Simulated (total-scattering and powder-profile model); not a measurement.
# Distances between atoms in MgB₂: the function G(r)

MgB₂ in the hexagonal space group P6/mmm; a = 3.085 Å and c = 3.523 Å. G(r) = 4πr(ρ(r) − ρ₀) was simulated for neutrons from the atoms' positions and thermal motion, cut at Q = 40 Å⁻¹ as a measurement would be.

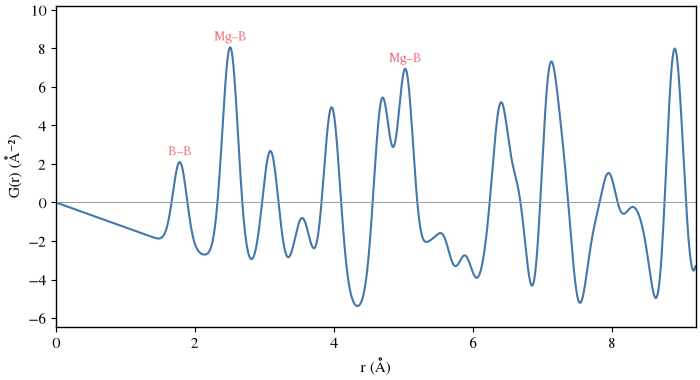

B–B pairs make the first peak, at 1.78 Å. In the structure B has three B neighbours at 1.78 Å. Next come Mg–B pairs at 2.51 Å. Below the first distance there are no pairs, so G(r) falls along −4πρ₀r, here with ρ₀ = 0.103 atoms/Å³.
